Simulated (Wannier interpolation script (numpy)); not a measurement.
# Anomalous Hall conductivity of FeNi from two sets of Wannier functions

Tetrataenite (FeNi), tetragonal, space group P4/mmm (No. 123), with a = 2.533 Å and c = 3.582 Å. One run (PBE with spin–orbit coupling in the unnamed code) was turned into two sets of Wannier functions: one by projecting on atomic orbitals, one whose spread was then minimised. The physics shouldn't depend on this choice, so the difference hints at the error of the interpolation and of the sums, which run over 105 × 105 × 63 and 70 × 70 × 42 points. Counted along the magnetisation, which points along the c axis, with Fermi occupations at 300 K.

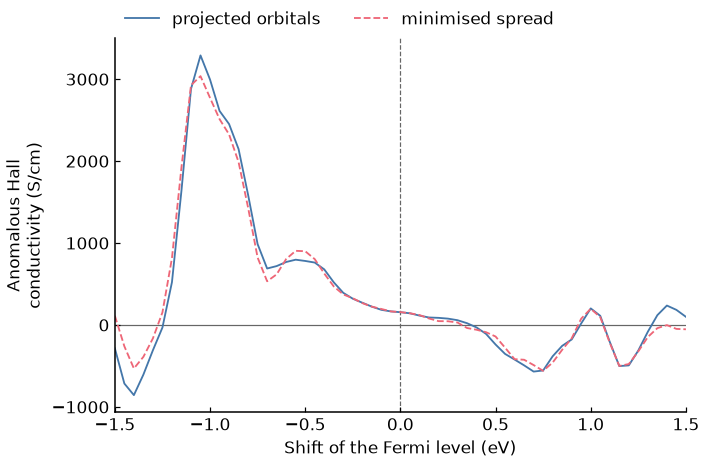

At the Fermi level the anomalous Hall conductivity is 155 with the projected orbitals and 157 S/cm with the minimised spread. Over the range shown the curves lie at most 455 S/cm apart, at −1.45 eV, or 14 % of the largest value. The sum holds the intrinsic contribution only, without scattering.

Unless a measurement is named, the values are calculated.

Measured cost of the runs behind these results (Wannier interpolation script, PBE, spin-orbit, FeNi, 2 atoms, k-mesh 5×5×3, cutoff 930 eV), all on 4 threads of Intel Xeon 6975P-C (Granite Rapids), shared host:

| run | wall time |
| --- | --- |
| sums over meshes up to 105×105×63 | 1.7 min |
| sums over meshes up to 35×35×21 | 18 s |

Each time is that of one step. Some steps read the files of earlier runs, which need not all be listed here.
